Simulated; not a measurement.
# A sum rule for Li₂O

Li₂O (space group Fm3̄m, No. 225), a = 4.610 Å. The run used PBE, from independent transitions between the bands, on a mesh of 6 × 6 × 6 k-points, with Gaussian lines of 0.25 eV full width.

All transitions between bands add to the electrons' share of the dielectric constant, ε∞, each weighted by the inverse of its energy.

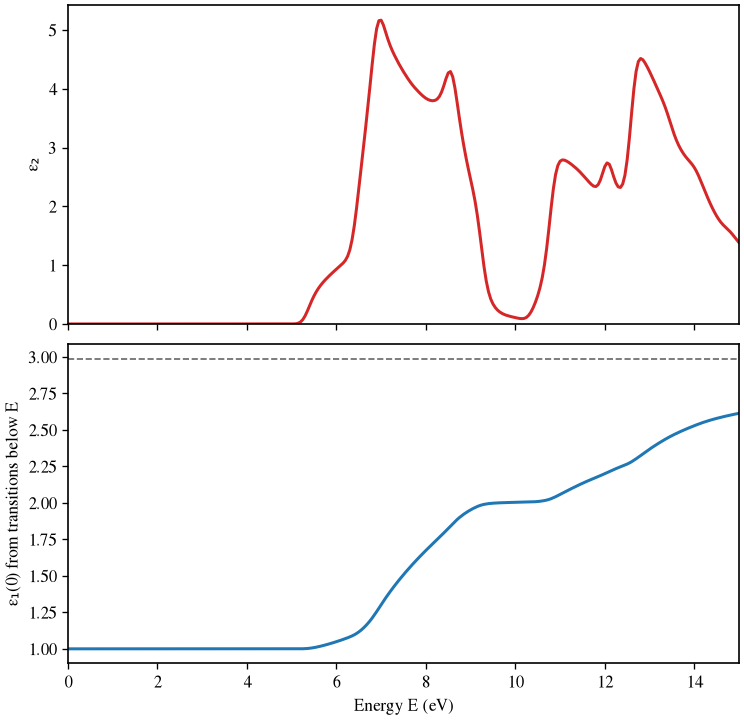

The lower curve adds up the transitions by ε₁(0) = 1 + (2/π) ∫ ε₂(E)/E dE, from zero to the energy on the axis. The dashed line marks where the run's own curve of ε₁ starts, 2.99. Half of what exceeds 1 is reached at 9.4 eV; transitions above 12 eV add 0.79. The integral ends at 2.61; the missing 0.37 belongs to transitions beyond the plot. Weighted with E instead of 1/E, the same integral counts electrons: up to 15 eV it comes to 2.8 electrons for each Li₂O.

Without local fields ε∞ as a rule comes out larger than with them. The attraction between electron and hole is left out; with a gap this wide it binds excitons that shape the first part of a measured spectrum. Since PBE tends to underestimate gaps, a measured ε∞ is probably lower.

Values given without a source come from calculations.

Run time: 1.4 s on 4 threads of Arm Neoverse V2, shared host (SCF and optical response, PBE, Li2O, 3 atoms, k-mesh 8×8×8, cutoff 420 eV, dense mesh 6×6×6).
